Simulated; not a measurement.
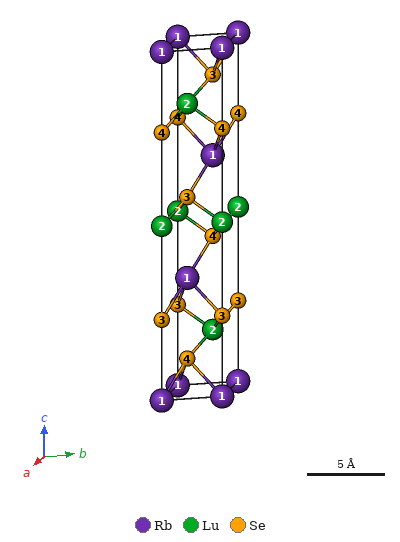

Fig. 1: The structure as given in the input (ball-and-stick view of the cell 3 times as large as that of the calculation, set on its symmetry axes, seen slightly off an axis; atoms are numbered from 1 in the order of the input). An atom can appear more than once, as a periodic image.

Run report: RbLuSe2, phonon calculation

The run: phonon calculation of RbLuSe2 (4 atoms in the cell). Method and program: DFT, PBEsol, PAW with the program's default frozen-core files, scalar-relativistic; harmonic phonons by finite displacements, no spin polarisation.

The structure derives from an entry of the Crystallography Open Database. It belongs to a series of runs on one base structure; here: zone-centre phonons by PAW. Figures and captions count atoms from 1; the log counts them from 0 in places.

Log
```
Engine: dft, x86_64-unknown-linux-gnu
Pseudopotentials: kind: paw
Pseudopotential: Rb, paw, valence charge 9, recommended cutoff 420 eV (normal), Rb.paw
Pseudopotential: Lu, paw, valence charge 25, recommended cutoff 420 eV (normal), Lu.paw
Pseudopotential: Se, paw, valence charge 16, recommended cutoff 420 eV (normal), Se.paw
Functional definition: PBEsol
  exchange = pbesol_x
  correlation = pbesol_c
Crystal: 4 atoms, lattice volume = 113.764 Å³
Basis set: ecut = 420 eV, 2235 PW (Γ), exchange–correlation on 120×120×120 points (8 copies of the dense FFT grid, shifted against one another)
Bands: 40, of which v1, the nominal top of the filled ones, is band 33 counted from 1 (32 counted from 0)
Symmetry: 12 space group operations
k-points: 32 of 216
Non-local potential: Rb, projectors of the file, l = 0: 3, l = 1: 2, l = 2: 2
Non-local potential: Lu, projectors of the file, l = 0: 3, l = 1: 2, l = 2: 2, l = 3: 3
Non-local potential: Se, projectors of the file, l = 0: 2, l = 1: 2, l = 2: 3, l = 3: 1
PAW form: soft (Blöchl's): semilocal exchange-correlation on the pseudo side does not see the compensation charge
PAW frozen core: Rb, regenerated for the run's functional, and the local potential with it (the file was generated under x = pbe(κ = 0.804, μ = 0.2195149727645171), c = pbe(β = 0.06672455060314922))
PAW frozen core: Lu, regenerated for the run's functional, and the local potential with it (the file was generated under x = pbe(κ = 0.804, μ = 0.2195149727645171), c = pbe(β = 0.06672455060314922))
PAW frozen core: Se, regenerated for the run's functional, and the local potential with it (the file was generated under x = pbe(κ = 0.804, μ = 0.2195149727645171), c = pbe(β = 0.06672455060314922))
PAW one-centre angular grid: Rb, 110 points (default); XC on 64 Gauss nodes
PAW one-centre angular grid: Lu, 590 points (default); XC on 64 Gauss nodes
PAW one-centre angular grid: Se, 590 points (default); XC on 64 Gauss nodes
Initial density: superposition of atomic densities (neutral atoms: chi_scale 0, normalization atom), corrected by the library's trained network
Initial wavefunctions: pseudopotential atomic-orbital guess
Functional: x = pbesol(κ = 0.804, μ = 0.12345679012345678), c = pbesol(β = 0.046)
SCF iter   1: F=—  HF=-28683.636965 eV  |F-HF|=—  |Δ(HF+E_count)|=         —  Δρ=2.68e-3  dr2=1.50e-2  ethr=1.77e-3  ⟨swp⟩=5.3  Hψ=4631  notcnv=0  defer=125
preconditioner: auto → Resta (q_TF=auto, 2.492 Å⁻¹)  ε∞=5.5  [insulator: Δε(μ)=1.698 eV  Ē_g=9.880 eV  n_scr=30 (ndim 8)  ℏωp=20.9 eV  f_vac=0.091  ε∞_Penn≈5.5]
SCF iter   2: F=—  HF=-28683.631435 eV  |F-HF|=—  |Δ(HF+E_count)|=   5.53e-3  Δρ=1.32e-3  dr2=3.09e-3  ethr=2.27e-5  ⟨swp⟩=3.1  Hψ=2779  notcnv=0  defer=157
SCF iter   3: F=—  HF=-28683.631195 eV  |F-HF|=—  |Δ(HF+E_count)|=   2.40e-4  Δρ=5.16e-4  dr2=3.45e-4  ethr=4.69e-6  ⟨swp⟩=2.8  Hψ=1883  notcnv=0  defer=158
SCF iter   4: F=—  HF=-28683.631313 eV  |F-HF|=—  |Δ(HF+E_count)|=   1.19e-4  Δρ=3.38e-4  dr2=1.30e-4  ethr=5.23e-7  ⟨swp⟩=3.0  Hψ=2799  notcnv=0  defer=154
SCF iter   5: F=—  HF=-28683.631200 eV  |F-HF|=—  |Δ(HF+E_count)|=   1.13e-4  Δρ=9.59e-5  dr2=1.55e-5  ethr=1.97e-7  ⟨swp⟩=3.0  Hψ=2769  notcnv=0  defer=142
SCF iter   6: F=—  HF=-28683.631217 eV  |F-HF|=—  |Δ(HF+E_count)|=   1.62e-5  Δρ=5.64e-5  dr2=3.57e-6  ethr=2.35e-8  ⟨swp⟩=3.0  Hψ=2415  notcnv=0  defer=100
SCF iter   7: F=—  HF=-28683.631307 eV  |F-HF|=—  |Δ(HF+E_count)|=   9.00e-5  Δρ=2.47e-5  dr2=7.96e-7  ethr=5.42e-9  ⟨swp⟩=3.0  Hψ=2504  notcnv=0  defer=75
SCF iter   8: F=—  HF=-28683.631307 eV  |F-HF|=—  |Δ(HF+E_count)|=   8.90e-7  Δρ=4.20e-6  dr2=3.44e-8  ethr=1.21e-9  ⟨swp⟩=2.0  Hψ=2251  notcnv=0  defer=77
SCF iter   9: F=—  HF=-28683.631307 eV  |F-HF|=—  |Δ(HF+E_count)|=   3.26e-8  Δρ=2.54e-6  dr2=7.52e-9  ethr=5.22e-11  ⟨swp⟩=3.0  Hψ=2694  notcnv=0  defer=77
SCF iter  10: F=—  HF=-28683.631307 eV  |F-HF|=—  |Δ(HF+E_count)|=   1.57e-9  Δρ=6.69e-7  dr2=6.61e-10  ethr=1.14e-11  ⟨swp⟩=2.1  Hψ=2262  notcnv=0  defer=77
SCF iter  11: F=—  HF=-28683.631307 eV  |F-HF|=—  |Δ(HF+E_count)|=  2.29e-10  Δρ=1.47e-7  dr2=4.14e-11  ethr=1.00e-12  ⟨swp⟩=14.2  Hψ=11288  notcnv=0
SCF iter  12: F=-28683.631307 eV  HF=-28683.631307 eV  |F-HF|=3.64e-12  |Δ(HF+E_count)|=  1.09e-11  Δρ=4.80e-8  dr2=2.96e-12  ethr=1.00e-12  ⟨swp⟩=6.0  Hψ=5982  notcnv=0
SCF 1 converged in 12 iterations: F = -28683.631307 eV  dr2 = 2.96e-12
  greatest PAW one-centre occupation: 1.000 electrons in one spin orbital (limit 2), on the Se atom at site 3 (counted from 0), in its partial waves of l = 2
Symmetry: 2 space group operations
k-points: 68 of 216 (time reversal used)
Initial density: handed on by an earlier stage of this run
Initial wavefunctions: those handed on with the density
iter 1 solved again at ethr=7.65e-9 eV; its pass at ethr=3.10e-3 eV (dr2=5.05e-6 eV) is discarded
SCF iter   1: F=—  HF=-28683.631307 eV  |F-HF|=—  |Δ(HF+E_count)|=         —  Δρ=6.10e-5  dr2=9.96e-6  ethr=7.65e-9  ⟨swp⟩=4.0  Hψ=11652  notcnv=0  defer=255
preconditioner: auto → Resta (q_TF=auto, 2.492 Å⁻¹)  ε∞=5.5  [insulator: Δε(μ)=1.757 eV  Ē_g=9.896 eV  n_scr=30 (ndim 8)  ℏωp=20.9 eV  f_vac=0.085  ε∞_Penn≈5.5]
SCF iter   2: F=—  HF=-28683.631302 eV  |F-HF|=—  |Δ(HF+E_count)|=   4.48e-6  Δρ=2.89e-5  dr2=2.46e-6  ethr=7.65e-9  ⟨swp⟩=2.0  Hψ=3657  notcnv=0  defer=255
SCF iter   3: F=—  HF=-28683.631302 eV  |F-HF|=—  |Δ(HF+E_count)|=   7.75e-7  Δρ=6.96e-6  dr2=8.29e-8  ethr=3.73e-9  ⟨swp⟩=2.0  Hψ=3816  notcnv=0  defer=255
SCF iter   4: F=—  HF=-28683.631302 eV  |F-HF|=—  |Δ(HF+E_count)|=   8.63e-9  Δρ=2.62e-6  dr2=1.21e-8  ethr=1.26e-10  ⟨swp⟩=2.8  Hψ=5244  notcnv=0  defer=255
SCF iter   5: F=—  HF=-28683.631302 eV  |F-HF|=—  |Δ(HF+E_count)|=   4.79e-9  Δρ=1.14e-6  dr2=1.80e-9  ethr=1.83e-11  ⟨swp⟩=2.9  Hψ=5191  notcnv=0  defer=255
SCF iter   6: F=—  HF=-28683.631302 eV  |F-HF|=—  |Δ(HF+E_count)|=   1.11e-9  Δρ=3.72e-7  dr2=1.47e-10  ethr=2.73e-12  ⟨swp⟩=2.1  Hψ=4766  notcnv=0  defer=255
SCF iter   7: F=—  HF=-28683.631302 eV  |F-HF|=—  |Δ(HF+E_count)|=  1.16e-10  Δρ=1.88e-7  dr2=3.37e-11  ethr=1.00e-12  ⟨swp⟩=2.4  Hψ=4790  notcnv=0  defer=255
SCF iter   8: F=—  HF=-28683.631302 eV  |F-HF|=—  |Δ(HF+E_count)|=  2.91e-11  Δρ=7.03e-8  dr2=6.36e-12  ethr=1.00e-12  ⟨swp⟩=2.0  Hψ=3040  notcnv=0  defer=255
SCF iter   9: F=-28683.631302 eV  HF=-28683.631302 eV  |F-HF|=0.00e0  |Δ(HF+E_count)|=    0.00e0  Δρ=3.85e-8  dr2=2.13e-12  ethr=1.00e-12  ⟨swp⟩=7.9  Hψ=16546  notcnv=0
SCF 2 converged in 9 iterations: F = -28683.631302 eV  dr2 = 2.13e-12
iter 1 solved again at ethr=1.23e-7 eV; its pass at ethr=3.10e-3 eV (dr2=8.14e-5 eV) is discarded
SCF iter   1: F=—  HF=-28683.631235 eV  |F-HF|=—  |Δ(HF+E_count)|=         —  Δρ=3.31e-4  dr2=9.98e-5  ethr=1.23e-7  ⟨swp⟩=3.0  Hψ=12130  notcnv=0  defer=329
SCF iter   2: F=—  HF=-28683.631200 eV  |F-HF|=—  |Δ(HF+E_count)|=   3.45e-5  Δρ=8.63e-5  dr2=7.94e-6  ethr=1.23e-7  ⟨swp⟩=2.0  Hψ=4118  notcnv=0  defer=297
SCF iter   3: F=—  HF=-28683.631197 eV  |F-HF|=—  |Δ(HF+E_count)|=   3.53e-6  Δρ=4.99e-5  dr2=8.72e-7  ethr=1.20e-8  ⟨swp⟩=2.1  Hψ=4938  notcnv=0  defer=178
SCF iter   4: F=—  HF=-28683.631288 eV  |F-HF|=—  |Δ(HF+E_count)|=   9.12e-5  Δρ=6.92e-6  dr2=5.89e-8  ethr=1.32e-9  ⟨swp⟩=2.8  Hψ=4854  notcnv=0  defer=165
SCF iter   5: F=—  HF=-28683.631288 eV  |F-HF|=—  |Δ(HF+E_count)|=   2.95e-9  Δρ=3.72e-6  dr2=1.34e-8  ethr=8.93e-11  ⟨swp⟩=2.9  Hψ=6523  notcnv=0  defer=165
SCF iter   6: F=—  HF=-28683.631288 eV  |F-HF|=—  |Δ(HF+E_count)|=   2.31e-9  Δρ=9.76e-7  dr2=1.97e-9  ethr=2.03e-11  ⟨swp⟩=2.0  Hψ=4102  notcnv=0  defer=165
SCF iter   7: F=—  HF=-28683.631288 eV  |F-HF|=—  |Δ(HF+E_count)|=  2.47e-10  Δρ=5.16e-7  dr2=2.53e-10  ethr=2.98e-12  ⟨swp⟩=2.0  Hψ=4787  notcnv=0  defer=165
SCF iter   8: F=—  HF=-28683.631288 eV  |F-HF|=—  |Δ(HF+E_count)|=  1.35e-10  Δρ=2.94e-7  dr2=7.08e-11  ethr=1.00e-12  ⟨swp⟩=3.0  Hψ=5050  notcnv=0  defer=165
SCF iter   9: F=—  HF=-28683.631288 eV  |F-HF|=—  |Δ(HF+E_count)|=  2.55e-11  Δρ=6.86e-8  dr2=6.45e-12  ethr=1.00e-12  ⟨swp⟩=2.0  Hψ=3086  notcnv=0  defer=165
SCF iter  10: F=-28683.631288 eV  HF=-28683.631288 eV  |F-HF|=3.64e-12  |Δ(HF+E_count)|=  7.28e-12  Δρ=2.11e-8  dr2=6.62e-13  ethr=1.00e-12  ⟨swp⟩=8.0  Hψ=17701  notcnv=0
SCF 3 converged in 10 iterations: F = -28683.631288 eV  dr2 = 6.62e-13
  greatest PAW one-centre occupation: 1.000 electrons in one spin orbital (limit 2), on the Se atom at site 2 (counted from 0), in its partial waves of l = 2
iter 1 solved again at ethr=3.55e-8 eV; its pass at ethr=3.10e-3 eV (dr2=2.35e-5 eV) is discarded
SCF iter   1: F=—  HF=-28683.631210 eV  |F-HF|=—  |Δ(HF+E_count)|=         —  Δρ=1.69e-4  dr2=2.01e-5  ethr=3.55e-8  ⟨swp⟩=3.0  Hψ=10820  notcnv=0  defer=157
preconditioner: auto → Resta (q_TF=auto, 2.492 Å⁻¹)  ε∞=5.5  [insulator: Δε(μ)=1.756 eV  Ē_g=9.896 eV  n_scr=30 (ndim 8)  ℏωp=20.9 eV  f_vac=0.085  ε∞_Penn≈5.5]
SCF iter   2: F=—  HF=-28683.631202 eV  |F-HF|=—  |Δ(HF+E_count)|=   8.79e-6  Δρ=7.92e-5  dr2=4.12e-6  ethr=3.04e-8  ⟨swp⟩=2.0  Hψ=4404  notcnv=0  defer=156
SCF iter   3: F=—  HF=-28683.631292 eV  |F-HF|=—  |Δ(HF+E_count)|=   9.03e-5  Δρ=1.12e-5  dr2=1.73e-7  ethr=6.24e-9  ⟨swp⟩=2.3  Hψ=4795  notcnv=0  defer=156
SCF iter   4: F=—  HF=-28683.631292 eV  |F-HF|=—  |Δ(HF+E_count)|=   1.81e-7  Δρ=1.04e-5  dr2=1.01e-7  ethr=2.62e-10  ⟨swp⟩=3.1  Hψ=6215  notcnv=0  defer=156
SCF iter   5: F=—  HF=-28683.631292 eV  |F-HF|=—  |Δ(HF+E_count)|=   1.54e-7  Δρ=1.90e-6  dr2=4.18e-9  ethr=1.53e-10  ⟨swp⟩=3.0  Hψ=5614  notcnv=0  defer=156
SCF iter   6: F=—  HF=-28683.631292 eV  |F-HF|=—  |Δ(HF+E_count)|=  2.66e-10  Δρ=6.13e-7  dr2=6.82e-10  ethr=6.34e-12  ⟨swp⟩=2.4  Hψ=5187  notcnv=0  defer=156
SCF iter   7: F=—  HF=-28683.631292 eV  |F-HF|=—  |Δ(HF+E_count)|=  2.73e-10  Δρ=2.43e-7  dr2=9.89e-11  ethr=1.03e-12  ⟨swp⟩=2.7  Hψ=4929  notcnv=0  defer=156
SCF iter   8: F=—  HF=-28683.631292 eV  |F-HF|=—  |Δ(HF+E_count)|=  5.82e-11  Δρ=1.03e-7  dr2=1.39e-11  ethr=1.00e-12  ⟨swp⟩=2.3  Hψ=4727  notcnv=0  defer=156
SCF iter   9: F=-28683.631292 eV  HF=-28683.631292 eV  |F-HF|=0.00e0  |Δ(HF+E_count)|=  1.09e-11  Δρ=2.19e-8  dr2=7.77e-13  ethr=1.00e-12  ⟨swp⟩=7.9  Hψ=18045  notcnv=0
SCF 4 converged in 9 iterations: F = -28683.631292 eV  dr2 = 7.77e-13
iter 1 solved again at ethr=1.00e-12 eV; its pass at ethr=3.10e-3 eV (dr2=3.49e-10 eV) is discarded
SCF iter   1: F=—  HF=-28683.631296 eV  |F-HF|=—  |Δ(HF+E_count)|=         —  Δρ=1.88e-6  dr2=7.19e-10  ethr=1.00e-12  ⟨swp⟩=4.0  Hψ=13284  notcnv=0  defer=156
preconditioner: auto → Resta (q_TF=auto, 2.492 Å⁻¹)  ε∞=5.5  [insulator: Δε(μ)=1.757 eV  Ē_g=9.895 eV  n_scr=30 (ndim 8)  ℏωp=20.9 eV  f_vac=0.085  ε∞_Penn≈5.5]
SCF iter   2: F=—  HF=-28683.631294 eV  |F-HF|=—  |Δ(HF+E_count)|=   2.15e-6  Δρ=9.81e-7  dr2=2.03e-10  ethr=1.00e-12  ⟨swp⟩=2.1  Hψ=4063  notcnv=0  defer=156
SCF iter   3: F=—  HF=-28683.631294 eV  |F-HF|=—  |Δ(HF+E_count)|=  6.55e-11  Δρ=1.58e-7  dr2=1.91e-11  ethr=1.00e-12  ⟨swp⟩=2.0  Hψ=3093  notcnv=0  defer=156
SCF iter   4: F=-28683.631294 eV  HF=-28683.631294 eV  |F-HF|=0.00e0  |Δ(HF+E_count)|=  2.91e-11  Δρ=5.01e-8  dr2=1.94e-12  ethr=1.00e-12  ⟨swp⟩=8.1  Hψ=18460  notcnv=0
SCF 5 converged in 4 iterations: F = -28683.631294 eV  dr2 = 1.94e-12
SCF converged after 12 iterations
Free energy (F): -28683.631307 eV
Harris-Foulkes:  -28683.631307 eV  (|F-HF|=3.64e-12)
Internal energy: -28683.631307 eV  (E = F + TS)
E sigma→0 (E₀):  -28683.631307 eV
Fermi energy:    8.161981 eV
--- Per-component energies (eV) ---
  E_band       = -895.634045
  E_kinetic    = 851.968597
  E_local      = -15175.663225  (includes V_loc(G=0)·N_el)
  E_nonlocal   = -430.302676
  E_hartree    = 6850.936340
  E_xc         = -555.197275
  E_vxc        = -593.674819  (∫ρ·V_xc dr)
  E_paw        = -13558.772215  (= ΣΔE_a)
  E_vpaw       = 750.166655  (= ΣTr[D̂ρ^β])
  E_aug_tail   = -0.001175  (compensation charges beyond the density's cutoff)
  E_ewald      = -6669.932416
  E_core_change = 3.332739  (= ΣΔE_core)
  E_smearing   = -0.000000  (= −TS)
  E_closure    = -0.000000  (closes the sum)
  Σ components = -28683.631307   (vs F -28683.631307, Δ=0.00e0)
--- Forces (eV/Å), atoms counted from 1 ---
  atom   1  Rb    -0.00000000     0.00000000    -0.00000000
  atom   2  Lu     0.00000000     0.00000000    -0.00000000
  atom   3  Se     0.00000000    -0.00000000    -0.00061955
  atom   4  Se     0.00000000    -0.00000000     0.00061955
  max |Σ_I F_I| component: 2.89e-19 eV/Å
--- Band table (eV; the first three rows and the last of 32) ---
  k-point 0: bands = ["-47.3121", "-38.0056", "-38.0056", "-38.0055", "-38.0055", "-38.0001", "-38.0001", "-37.9999", "-37.9999", "-37.9999", "-37.9998", "-18.1497", "-18.0361", "-17.9600", "-17.9600", "-4.0949", "-3.6810", "-2.1035", "-2.1035", "-1.8057", "3.9207", "3.9207", "3.9330", "3.9435", "3.9603", "3.9603", "3.9826", "4.5944", "6.4203", "6.4203", "7.7781", "8.1620", "8.1620", "10.6962", "11.1736", "11.3290", "11.3290", "12.9594", "13.3397", "13.3397"]
  k-point 1: bands = ["-47.3116", "-38.0056", "-38.0056", "-38.0055", "-38.0055", "-38.0001", "-38.0001", "-37.9999", "-37.9998", "-37.9998", "-37.9998", "-18.1384", "-18.0309", "-17.9832", "-17.9650", "-3.9542", "-3.6071", "-2.2153", "-2.1360", "-1.8837", "3.9187", "3.9269", "3.9385", "3.9456", "3.9493", "3.9595", "3.9731", "4.9022", "6.0487", "6.4971", "6.9011", "7.7596", "7.7832", "10.9562", "11.2978", "11.8772", "12.2719", "12.7927", "13.5177", "13.7109"]
  k-point 2: bands = ["-47.3108", "-38.0056", "-38.0055", "-38.0054", "-38.0054", "-38.0001", "-38.0000", "-38.0000", "-37.9998", "-37.9998", "-37.9997", "-18.1158", "-18.0303", "-18.0189", "-17.9750", "-3.6845", "-3.4519", "-2.3759", "-2.1997", "-2.0399", "3.9296", "3.9301", "3.9360", "3.9499", "3.9563", "3.9586", "3.9627", "4.9486", "5.5640", "6.1386", "6.6133", "7.2674", "7.2972", "10.4963", "12.1784", "12.4984", "12.6572", "13.1969", "13.9737", "14.1399"]
  k-point 31: bands = ["-47.3121", "-38.0056", "-38.0056", "-38.0055", "-38.0055", "-38.0001", "-38.0001", "-37.9999", "-37.9999", "-37.9999", "-37.9998", "-18.1516", "-18.0341", "-17.9600", "-17.9600", "-4.2969", "-3.3134", "-2.1036", "-2.1036", "-2.0180", "3.9175", "3.9202", "3.9202", "3.9429", "3.9603", "3.9603", "3.9826", "5.0734", "6.4670", "6.4670", "6.8056", "8.0455", "8.0455", "11.2115", "11.3847", "11.3847", "11.8968", "12.8740", "13.6375", "14.0965"]
--- Phonons: 4 displaced members + reference (amplitude 0.0025 Å, Σ member SCF iterations 32) ---
  symmetry images taken by strict's conditions (phonons.symmetry_images: auto; settled by no image being taken that strict refuses)
  ASR residual: 3.234e-4 → 0.000e0 eV/Å²; symmetrization residual: 1.745e-4 eV/Å²
  largest component of a force at the reference: 6.2e-4 eV/Å
  ASR residual per site (eV/Å²): 3.71e-5 6.11e-5 3.23e-4 3.23e-4
  Γ frequencies (cm⁻¹): 0.00 0.00 0.00 68.11 68.11 108.37 123.65 123.65 129.92 129.92 167.22 172.93
  density of states and harmonic sums: on the 18×18×18 q-mesh, interpolated from the force constants of a 1×1×1 supercell (no non-analytic term)
  largest difference from the sums on the solved wave vectors: F 6.52e-1 eV, S 9.10e-4 and C_V 2.58e-4 eV/K
  zero-point energy: 0.076885 eV/cell   skipped modes (ω ≤ 0): 3   left out of the sums: 4.29e-5 of the cell's modes: C_V's classical limit lies that fraction below 3 k_B per atom; for a crystal, a wire or a layer, F and S can be off by more, and a phonons.interpolated_qmesh denser along its periods is the remedy for the sampling
```

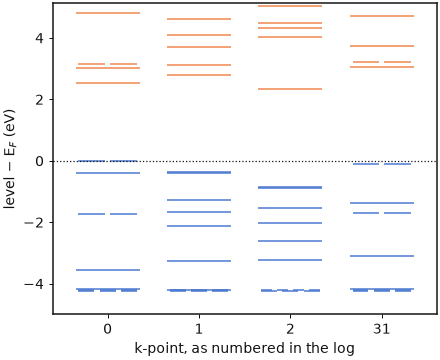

Fig. 2: Kohn–Sham levels near the Fermi level (dotted) at the few k-points that the log prints; levels within 0.02 eV of each other stand side by side. Among these points the highest filled and lowest empty levels are 2.33 eV apart; the gap on the full mesh, 1.76 eV, has an edge at a point that isn't printed.

The run was set up as follows.

The input
```yaml
crystal:
  lattice:
    - [2.04606895589, 1.18129846246, 7.84463556004]
    - [-2.04606895589, 1.18129846246, 7.84463556004]
    - [0.0, -2.36259692492, 7.84463556004]
  atoms:
    - { symbol: Rb, position: [0.0, 0.0, 0.0] }
    - { symbol: Lu, position: [0.5, 0.5, 0.5] }
    - { symbol: Se, position: [0.231431509588, 0.231431509588, 0.231431509588] }
    - { symbol: Se, position: [0.768568490412, 0.768568490412, 0.768568490412] }
kpoints:
  mp_grid: { grid: [6, 6, 6] }
scf:
  occupations: { method: fixed }
hamiltonian:
  xc: pbesol
  pseudopotentials: { kind: paw }
phonons:
  supercell: [1, 1, 1]
```

Command:
```bash
dft run input.yaml --threads 1 --pin off --max-ram 3072MiB --backend cpu --events-out ev --progress --plain --runs-dir out
```

Key numbers

| quantity | value |
| --- | --- |
| outcome | converged |
| space group (tolerance 0.01 Å) | R-3m (166) |
| electrons treated | 66 |
| free energy | −28683.6313 eV |
| Fermi energy | 8.162 eV |
| gap on the k-point mesh | 1.76 eV |
| largest force (length of the vector) | 0.001 eV/Å |
| hardware | 1 thread of Intel Xeon (Sapphire Rapids), 64 GiB of memory available, shared host |
| wall time | 1.8 min |
| peak memory | 0.71 GiB |
